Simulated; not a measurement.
# H3CNO2: valence-band photoemission

What would valence photoemission of H3CNO2 look like, and what sets its shape?

Program: an electronic-structure code. Level of theory: DFT, LDA, plane-wave PAW, default files, scalar-relativistic, in the first sound run; inputs show where later runs differ. Results are calculated unless marked as measured.

### Step 1. Set-up

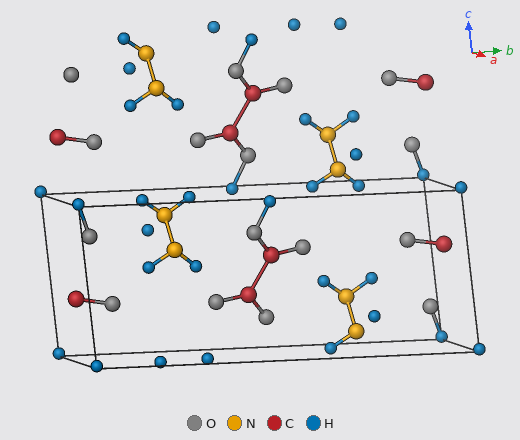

The starting structure, seen slightly off an axis (oxygen grey, nitrogen orange, carbon red, hydrogen blue). 1×1×2 cells are drawn. Bonds to atoms that aren't drawn are left out. Some periodic images of atoms are drawn too.

### Step 2. Self-consistent run, DOS and bands

The base run gives the projected DOS, from which the spectra are built. The DOS is taken on a denser mesh than the density.

input.yaml reads:

```yaml
crystal:
  lattice:
    - [3.6891492601, 0.0, 0.0]
    - [0.0, 13.616737, 0.0]
    - [-1.7900024107, 0.0, 5.2417892609]
  atoms:
    - { symbol: O, position: [0.561864, 0.612677, 0.653841] }
    - { symbol: O, position: [0.438136, 0.112677, 0.346159] }
    - { symbol: O, position: [0.41655, 0.384942, 0.327431] }
    - { symbol: O, position: [0.58345, 0.884942, 0.672569] }
    - { symbol: O, position: [0.837415, 0.464755, 0.780119] }
    - { symbol: O, position: [0.162585, 0.964755, 0.219881] }
    - { symbol: O, position: [0.16062, 0.53512, 0.19811] }
    - { symbol: O, position: [0.83938, 0.03512, 0.80189] }
    - { symbol: "N", position: [0.858647, 0.250722, 0.698182] }
    - { symbol: "N", position: [0.141353, 0.750722, 0.301818] }
    - { symbol: "N", position: [0.689153, 0.250537, 0.90002] }
    - { symbol: "N", position: [0.310847, 0.750537, 0.09998] }
    - { symbol: C, position: [0.607772, 0.523935, 0.618088] }
    - { symbol: C, position: [0.392228, 0.023935, 0.381912] }
    - { symbol: C, position: [0.379437, 0.474838, 0.360052] }
    - { symbol: C, position: [0.620563, 0.974838, 0.639948] }
    - { symbol: H, position: [0.993498, 0.499712, 0.982545] }
    - { symbol: H, position: [0.006502, 0.999712, 0.017455] }
    - { symbol: H, position: [0.241306, 0.687396, 0.411773] }
    - { symbol: H, position: [0.758694, 0.187396, 0.588227] }
    - { symbol: H, position: [0.747541, 0.311724, 0.58215] }
    - { symbol: H, position: [0.252459, 0.811724, 0.41785] }
    - { symbol: H, position: [0.217926, 0.688036, 0.99475] }
    - { symbol: H, position: [0.782074, 0.188036, 0.00525] }
    - { symbol: H, position: [0.796152, 0.310148, 0.014035] }
    - { symbol: H, position: [0.203848, 0.810148, 0.985965] }
    - { symbol: H, position: [0.162987, 0.252458, 0.765953] }
    - { symbol: H, position: [0.837013, 0.752458, 0.234047] }
kpoints:
  mp_grid: { grid: [6, 2, 4] }
  band_path:
    path:
      - [0.0, 0.0, 0.0]
      - [0.0, 0.5, 0.0]
      - [0.0, 0.5, 0.5]
      - [0.0, 0.0, 0.5]
      - [0.0, 0.0, 0.0]
      - [-0.5, 0.0, 0.5]
      - [-0.5, 0.5, 0.5]
      - [0.0, 0.5, 0.0]
      - [-0.5, 0.5, 0.0]
      - [-0.5, 0.0, 0.0]
    npoints: 6
scf:
  occupations: { method: fermi_dirac, width: 0.02 }
  n_extra_bands: 40
hamiltonian:
  xc: lda
  pseudopotentials: { kind: paw }
output:
  forces: true
  stress: true
  dos:
    projected:
      site_lists:
        O: [0, 1, 2, 3, 4, 5, 6, 7]
        "N": [8, 9, 10, 11]
        C: [12, 13, 14, 15]
        H: [16, 17, 18, 19, 20, 21, 22, 23, 24, 25, 26, 27]
    de: 0.05
    e_range: [-30, 12]
    nscf_kmesh: { grid: [10, 4, 8] }
  fatbands: true
```

On the command line:

```console
$ dft run input.yaml --threads 4 --pin off --max-ram 8192MiB --backend cpu --events-out ev --progress --plain --runs-dir out
```

Numbers of over 12 decimals in the logs are rounded to 6 here.

The log of the run:

```text
scf.n_extra_bands = 40 over 48 filled bands (N_el = 96.0): the run solves 88 bands
Engine: dft, aarch64-unknown-linux-gnu
Pseudopotentials: kind: paw
Pseudopotential: O, paw, valence charge 6, recommended cutoff 420 eV (normal), O.paw
Pseudopotential: N, paw, valence charge 5, recommended cutoff 420 eV (normal), N.paw
Pseudopotential: C, paw, valence charge 4, recommended cutoff 420 eV (normal), C.paw
Pseudopotential: H, paw, valence charge 1, recommended cutoff 420 eV (normal), H.paw
Functional definition: SPW92
  exchange = slater_x
  correlation = pw_c
Crystal: 28 atoms, lattice volume = 263.317 Å³
Basis set: ecut = 420 eV, 5149 PW (Γ)
Bands: 88, of which v1, the nominal top of the filled ones, is band 48 counted from 1 (47 counted from 0)
Symmetry: 2 space group operations
Space group: P21 (ITA 4), of the structure as read, at distance tolerance 6.4e-5 Å
k-points: 28 of 48
Non-local potential: O, projectors of the file, l = 0: 2, l = 1: 2, l = 2: 1
Non-local potential: N, projectors of the file, l = 0: 2, l = 1: 2, l = 2: 1
Non-local potential: C, projectors of the file, l = 0: 2, l = 1: 2, l = 2: 1
Non-local potential: H, projectors of the file, l = 0: 2, l = 1: 1
PAW form: soft (Blöchl's): semilocal exchange-correlation on the pseudo side does not see the compensation charge
PAW frozen core: O, regenerated for the run's functional, and the local potential with it (the file was generated under x = pbe(κ = 0.804, μ = 0.219515), c = pbe(β = 0.066725))
PAW frozen core: N, regenerated for the run's functional, and the local potential with it (the file was generated under x = pbe(κ = 0.804, μ = 0.219515), c = pbe(β = 0.066725))
PAW frozen core: C, regenerated for the run's functional, and the local potential with it (the file was generated under x = pbe(κ = 0.804, μ = 0.219515), c = pbe(β = 0.066725))
PAW one-centre angular grid: O, 110 points (default); XC on 64 Gauss nodes
PAW one-centre angular grid: N, 110 points (default); XC on 64 Gauss nodes
PAW one-centre angular grid: C, 110 points (default); XC on 64 Gauss nodes
PAW one-centre angular grid: H, 110 points (default); XC on 64 Gauss nodes
Initial density: superposition of atomic densities (neutral atoms: chi_scale 0, normalization atom), corrected by the library's trained network
Initial wavefunctions: pseudopotential atomic-orbital guess
Functional: x = slater, c = lda
SCF iter   1: F=—  HF=-7096.517595 eV  |F-HF|=—  |Δ(HF+E_count)|=         —  Δρ=1.09e-2  dr2=2.59e-1  ethr=1.77e-3  ⟨swp⟩=6.2  Hψ=11402  notcnv=0  defer=210
preconditioner: auto → Resta (q_TF=auto, 2.306 Å⁻¹)  ε∞=2.5  [insulator: Δε(μ)=2.868 eV  Ē_g=18.440 eV  σ=0.020 eV  W_gap=1.00  n_scr=54 (ndim 8)  ℏωp=22.4 eV  f_vac=0.185  D(μ)=0.00/eV (n_scr^D=0)  ε∞_Penn≈2.5]
SCF iter   2: F=—  HF=-7096.448340 eV  |F-HF|=—  |Δ(HF+E_count)|=   6.93e-2  Δρ=4.28e-3  dr2=3.86e-2  ethr=2.70e-4  ⟨swp⟩=2.4  Hψ=3838  notcnv=0  defer=976
SCF iter   3: F=—  HF=-7096.439079 eV  |F-HF|=—  |Δ(HF+E_count)|=   9.26e-3  Δρ=2.03e-3  dr2=1.04e-2  ethr=4.02e-5  ⟨swp⟩=2.0  Hψ=2622  notcnv=0  defer=976
SCF iter   4: F=—  HF=-7096.436333 eV  |F-HF|=—  |Δ(HF+E_count)|=   2.75e-3  Δρ=6.23e-4  dr2=1.13e-3  ethr=1.08e-5  ⟨swp⟩=2.2  Hψ=2512  notcnv=0  defer=976
SCF iter   5: F=—  HF=-7096.436277 eV  |F-HF|=—  |Δ(HF+E_count)|=   5.61e-5  Δρ=4.40e-4  dr2=4.52e-4  ethr=1.18e-6  ⟨swp⟩=2.0  Hψ=2672  notcnv=0  defer=976
SCF iter   6: F=—  HF=-7096.436219 eV  |F-HF|=—  |Δ(HF+E_count)|=   5.80e-5  Δρ=1.08e-4  dr2=2.83e-5  ethr=4.71e-7  ⟨swp⟩=2.1  Hψ=2381  notcnv=0  defer=976
SCF iter   7: F=—  HF=-7096.436438 eV  |F-HF|=—  |Δ(HF+E_count)|=   2.20e-4  Δρ=2.69e-5  dr2=2.24e-6  ethr=2.95e-8  ⟨swp⟩=2.5  Hψ=3279  notcnv=0  defer=976
SCF iter   8: F=—  HF=-7096.436439 eV  |F-HF|=—  |Δ(HF+E_count)|=   6.33e-7  Δρ=1.67e-5  dr2=6.60e-7  ethr=2.33e-9  ⟨swp⟩=2.1  Hψ=2717  notcnv=0  defer=976
SCF iter   9: F=—  HF=-7096.436439 eV  |F-HF|=—  |Δ(HF+E_count)|=   1.29e-8  Δρ=6.63e-6  dr2=1.02e-7  ethr=1.04e-10  ⟨swp⟩=12.0  Hψ=16379  notcnv=0
SCF iter  10: F=-7096.436439 eV  HF=-7096.436439 eV  |F-HF|=3.37e-9  |Δ(HF+E_count)|=   8.81e-9  Δρ=1.56e-6  dr2=6.63e-9  ethr=1.04e-10  ⟨swp⟩=4.0  Hψ=5955  notcnv=0
SCF 1 converged in 10 iterations: F = -7096.436439 eV  dr2 = 6.63e-9
  greatest PAW one-centre occupation: 0.868 electrons in one spin orbital (limit 2), on the O atom at site 1 (counted from 0), in its partial waves of l = 0
NSCF: frozen V_eff on 55 k-points
NSCF: frozen V_eff on 126 k-points
SCF converged after 10 iterations
Free energy (F): -7096.436439 eV
Harris-Foulkes:  -7096.436439 eV  (|F-HF|=3.37e-9)
Internal energy: -7096.436439 eV  (E = F + TS)
E sigma→0 (E₀):  -7096.436439 eV
Fermi energy:    1.876564 eV
--- Per-component energies (eV) ---
  E_band       = -757.401819
  E_kinetic    = 2428.058503
  E_local      = -6805.338787  (includes V_loc(G=0)·N_el)
  E_nonlocal   = 722.218327
  E_hartree    = 2356.879659
  E_xc         = -1094.593445
  E_vxc        = -1399.421741  (∫ρ·V_xc dr)
  E_paw        = -2026.273194  (= ΣΔE_a)
  E_vpaw       = -416.683692  (= ΣTr[D̂ρ^β])
  E_aug_tail   = 0.007106  (compensation charges beyond the density's cutoff)
  E_ewald      = -2678.741486
  E_core_change = 1.346878  (= ΣΔE_core)
  E_smearing   = -0.000000  (= −TS)
  E_closure    = -0.000000  (closes the sum)
  Σ components = -7096.436439   (vs F -7096.436439, Δ=0.00e0)
--- Forces (eV/Å), atoms counted from 1 ---
  atom   1  O      0.15892654    -1.02509287    -0.19885957
  atom   2  O     -0.15892654    -1.02509287     0.19885957
  atom   3  O     -0.14288318     1.19485181     0.25958747
  atom   4  O      0.14288318     1.19485181    -0.25958747
  atom   5  O     -0.42450420     0.56091657    -0.61719806
  atom   6  O      0.42450420     0.56091657     0.61719806
  atom   7  O      0.37665600    -0.60267230     0.51739425
  atom   8  O     -0.37665600    -0.60267230    -0.51739425
  atom   9  N     -0.59611397    -0.00807451     0.58039233
  atom  10  N      0.59611397    -0.00807451    -0.58039233
  atom  11  N      0.30512238     0.00757042    -0.75944744
  atom  12  N     -0.30512238     0.00757042     0.75944744
  atom  13  C      0.10174403     0.32610712     0.48600009
  atom  14  C     -0.10174403     0.32610712    -0.48600009
  atom  15  C     -0.08297434    -0.44118275    -0.44404922
  atom  16  C      0.08297434    -0.44118275     0.44404922
  atom  17  H     -0.00047140    -0.02076089     0.02383636
  atom  18  H      0.00047140    -0.02076089    -0.02383636
  atom  19  H      0.14085726    -0.25327627     0.23408054
  atom  20  H     -0.14085726    -0.25327627    -0.23408054
  atom  21  H     -0.12876013     0.27211117    -0.24569126
  atom  22  H      0.12876013     0.27211117     0.24569126
  atom  23  H     -0.06371761    -0.20529092    -0.10220074
  atom  24  H      0.06371761    -0.20529092     0.10220074
  atom  25  H      0.08218543     0.20742257     0.12892008
  atom  26  H     -0.08218543     0.20742257    -0.12892008
  atom  27  H      0.26095734    -0.01265193     0.23469863
  atom  28  H     -0.26095734    -0.01265193    -0.23469863
  max |Σ_I F_I| component: 4.56e-5 eV/Å
--- Stress (GPa, compression-positive) ---
       -3.501076       0.000000      -0.563321
        0.000000      -6.672609       0.000000
       -0.563321       0.000000      -4.930711
  P = ⅓ Tr σ = -5.0348 GPa (-50.348 kbar)
--- Band table (eV; the first three rows and the last of 28) ---
  k-point 0: bands = [... 44 lower, -1.1686, -0.9959, -0.1019, 0.0146, 3.5460, 3.5893, 5.5448, 6.3164, ... 36 higher]
  k-point 1: bands = [... 44 lower, -0.8881, -0.7925, 0.0238, 0.0887, 3.6404, 3.6842, 5.6515, 6.2023, ... 36 higher]
  k-point 2: bands = [... 44 lower, -0.2627, -0.2300, 0.1524, 0.1991, 3.7361, 3.7841, 5.7564, 5.9635, ... 36 higher]
  k-point 27: bands = [... 44 lower, -0.0915, -0.0915, 0.0089, 0.0089, 3.3773, 3.3773, 6.5698, 6.5698, ... 36 higher]
```

Elapsed: 2.4 min, on 4 threads of Arm Neoverse V2, shared host; peak memory 1.8 GiB.

Reading the cycles: dr2 is the Hartree energy of the density residual (eV), the measure of convergence; HF is the Harris–Foulkes estimate of the energy, which meets the free energy F at convergence.

Numbers from this step:

```yaml
free_energy: -7096.4364 eV
fermi_energy: 1.877 eV
symmetry_operations: 2
pressure: -5.035 GPa
gap_on_the_k_mesh: 2.829 eV
zero_of_energy: valence-band maximum
share_of_occupied_states_in_no_projected_shell: 0.0092 of the occupied states in the window
gap_on_the_path: 2.829 eV
least_direct_gap_on_the_path: 3.273 eV
valence_top_on_path: 0 eV
```

The electronic bands at the labelled points (eV, zero at the valence-band maximum; v1 is the highest filled band, c1 the lowest empty one):

```
point     v4     v3     v2     v1    c1    c2    c3    c4
    Γ  -1.63  -1.46  -0.56  -0.45  3.08  3.13  5.08  5.85
    Z  -1.60  -1.60  -0.50  -0.50  3.10  3.10  5.32  5.32
    D  -0.70  -0.70  -0.29  -0.29  3.30  3.30  5.42  5.42
    B  -0.72  -0.69  -0.31  -0.26  3.27  3.32  5.29  5.50
    Γ  -1.63  -1.46  -0.56  -0.45  3.08  3.13  5.08  5.85
    A  -0.57  -0.51  -0.48  -0.44  2.83  3.00  5.94  6.33
    E  -0.55  -0.55  -0.45  -0.45  2.92  2.92  6.11  6.11
    Z  -1.60  -1.60  -0.50  -0.50  3.10  3.10  5.32  5.32
   C2  -0.61  -0.61  -0.08  -0.08  3.33  3.33  6.31  6.31
   Y2  -0.71  -0.40  -0.24   0.00  3.31  3.36  6.18  6.47
```

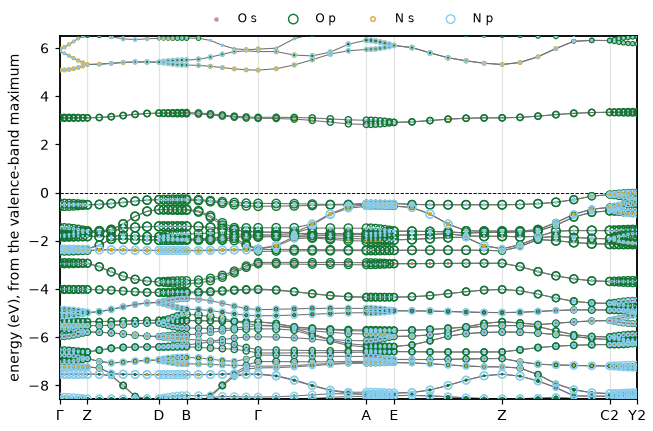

Electronic bands along the path; dots are coloured as in the legend, and their area grows with the weight.

The DOS has structure finer than the step of the table below, so its rows give means over 2.5 eV, whole bins alone (the curve runs from -23.2 to 13.3 eV). Peaks (eV: height): total -8.46: 17.9, -6.36: 17.5, -1.96: 20.6, -1.56: 21.6; O 2p -6.36: 8.45, -1.96: 18.3, -1.56: 18.7, -0.46: 11.7; N 2p -8.46: 10.7, -7.06: 7.25, -4.86: 4.81, -2.26: 3.00; C 2p -19.16: 3.95, -18.46: 3.93, 3.24: 5.27, 6.64: 5.79; H 1s -14.16: 4.04, -8.46: 4.12, 10.14: 3.96, 10.74: 3.79.

Table of DOS by E, zero at the valence-band maximum; means over each step; 7 of 8 lines; values in states/eV/cell:

```
E (eV)  total     O 2p     N 2p     C 2p    H 1s     O 2s     C 2s
 -20.0   4.98    0.191    0.139    0.723   0.466     2.04    0.321
 -17.5   1.42   0.0404  0.00126    0.377  0.0175    0.969  0.00541
 -15.0   1.60  0.00361    0.274  0.00106   0.469  0.00116  0.00102
 -12.5  0.130   0.0383   2.0e-4   0.0402  0.0110   0.0131   0.0251
 -10.0   1.87    0.594   0.0275    0.549   0.165    0.210    0.305
  -7.5   7.67     1.89     3.26    0.629    1.24    0.419    0.114
  -5.0   7.98     3.83     1.32     1.52   0.554    0.605   0.0408
  -2.5   7.99     6.43    0.806    0.213   0.155    0.153   0.0543
   0.0   3.15     2.16    0.658    0.106  0.0481  0.00634   0.0654
   2.5   1.60    0.796  0.00457    0.706  0.0143  0.00101   5.0e-4
   5.0   1.44   0.0698    0.195    0.148   0.373   0.0515   0.0279
   7.5   6.69    0.542    0.922     1.09    1.22    0.146    0.142
  10.0   9.43    0.270     1.10    0.359    2.45    0.183    0.509
```

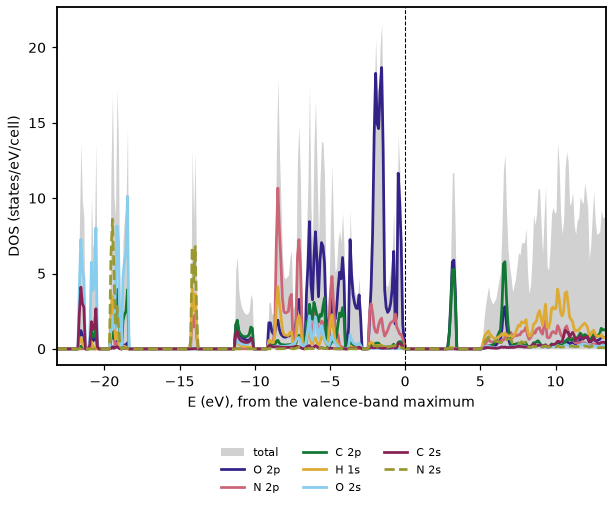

DOS against E.

Sums over each group's atoms; a table of it gives point samples, which can step over narrow peaks. The DOS of the group by E, zero at the valence-band maximum; values in states/eV:

```
E (eV)  O: O 2p  N: N 2p  C: C 2p  H: H 1s  O: O 2s  C: C 2s  N: N 2s
   -15        0        0        0        0        0        0        0
   -10    0.135  0.00178    0.304   0.0135    0.127    0.141   3.7e-4
    -5     1.97     2.89    0.342     1.43    0.504   0.0298  0.00942
     0    0.482    0.214   0.0277  0.00704   4.7e-4   0.0195   0.0181
     5  0.00302  0.00978  0.00659   0.0642   0.0114  0.00492   0.0273
    10    0.253     1.21    0.268     3.05    0.189    0.375    0.154
```

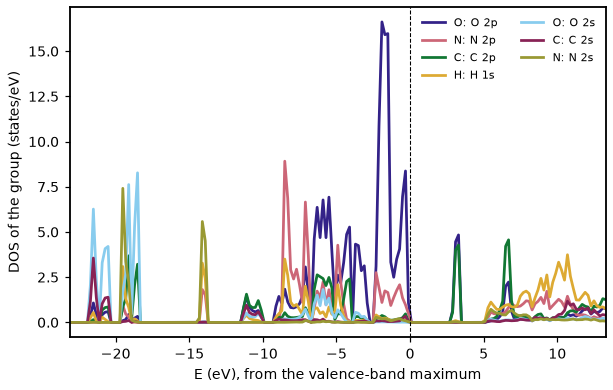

DOS of the group, plotted against E.

Simulated valence spectra by photon energy, shown to 13 eV, since a deeper line would dwarf them at some energies; the 100 % can be that line's tail at the edge; this run's widths, added to any smearing of the DOS itself: Gaussian 0.3 eV, Lorentzian 0.1 eV plus 0.08 an eV of depth. Intensity against binding energy, zero at the valence-band maximum; values in % of the maximum within 13 eV:

```
binding energy (eV)  21.2 eV  60 eV  150 eV  1486.7 eV  5414.7 eV
                  0     13.7   13.2    13.2       13.2       7.92
                  2     85.8   84.9    85.0       76.1       39.2
                  4     30.8   27.4    27.7       33.8       25.9
                  6     54.9   47.3    51.5       99.1       99.1
                  8     35.2   24.7    23.6       33.7       29.9
                 10     8.06   6.80    8.23       22.2       24.2
                 12        -   3.16    4.35       14.3       16.2
```

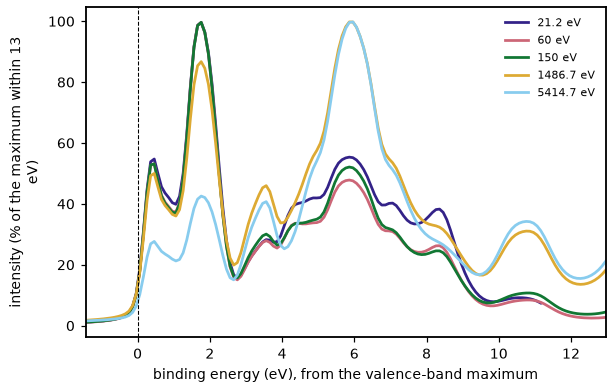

Intensity, plotted against binding energy.

Maxima picked by a test of local sharpness, so broad peaks and shoulders can be missing; peaks within 0.45 eV of a curve's cut are left out. Valence peaks, by row:

```
photon energy (eV)  binding energy (eV)  height (% of the maximum within 13 eV)  main shell  its share (%)
              21.2                10.59                                   9.199        C 2p          39.43
              21.2                8.336                                   38.41        N 2p          61.29
              21.2                7.036                                   40.36        N 2p          47.03
              21.2                5.886                                   55.39        O 2p          54.67
              21.2                3.586                                   28.36        O 2p          80.75
              21.2                1.736                                     100        O 2p          86.56
              21.2               0.4361                                   55.51        O 2p          78.91
                60                19.19                                   12.76        O 2s          44.29
                60                14.04                                   6.137        N 2s          50.68
                60                10.79                                   8.459        O 2p          48.36
                60                8.336                                   26.35        N 2p          58.99
                60                5.836                                   47.85        O 2p          66.89
                60                3.586                                   27.94        O 2p          86.33
                60                1.736                                     100        O 2p          91.16
                60               0.4361                                   54.03        O 2p          85.37
               150                19.14                                   29.78        O 2s          63.64
               150                14.04                                   11.14        N 2s          71.47
               150                10.84                                   10.75        O 2p          38.33
               150                8.336                                   24.64        N 2p          51.04
               150                5.886                                   52.14        O 2p          61.35
               150                3.536                                   30.11        O 2p          80.55
               150                1.736                                     100        O 2p           91.4
               150               0.4361                                    54.1        O 2p          85.49
              1487                20.64                                   128.4        O 2s          80.17
              1487                19.09                                   168.5        O 2s          76.22
              1487                14.04                                   49.15        N 2s          83.57
              1487                10.79                                    31.1        O 2s          56.25
              1487                5.886                                     100        O 2s           65.8
              1487                3.536                                   46.14        O 2s          53.58
              1487                1.736                                    86.9        O 2p          81.39
              1487               0.4361                                   50.72        O 2p          70.57
              5415                20.64                                   159.5        O 2s          82.78
              5415                19.09                                   209.9        O 2s          78.46
              5415                14.04                                   57.25        N 2s           84.3
              5415                10.79                                   34.27        O 2s          65.48
              5415                5.936                                     100        O 2s          84.48
              5415                3.536                                   40.91        O 2s          77.52
              5415                1.786                                   42.62        O 2p          61.87
              5415               0.4361                                    27.9        O 2p          48.18
```

(Part 1 of 3 ends here.)

[Logs are printed without paths, hosts, clocks, repeated set-up lines and the standing remarks that a program may print on its own settings, such as how far it seeks lower states.]

[Hosts, paths, dates, database ids (printed as entryN), source tags and the programs' standing remarks are cut or masked in the printed files.]

[Maps of the electrostatic potential energy from the program leave out the sawtooth potential of an applied field or a dipole correction, so their vacuum need not be flat; work functions include it.]

[Peak lists hold at most the 14 tallest peaks of each spectrum; further lines can be left out.]
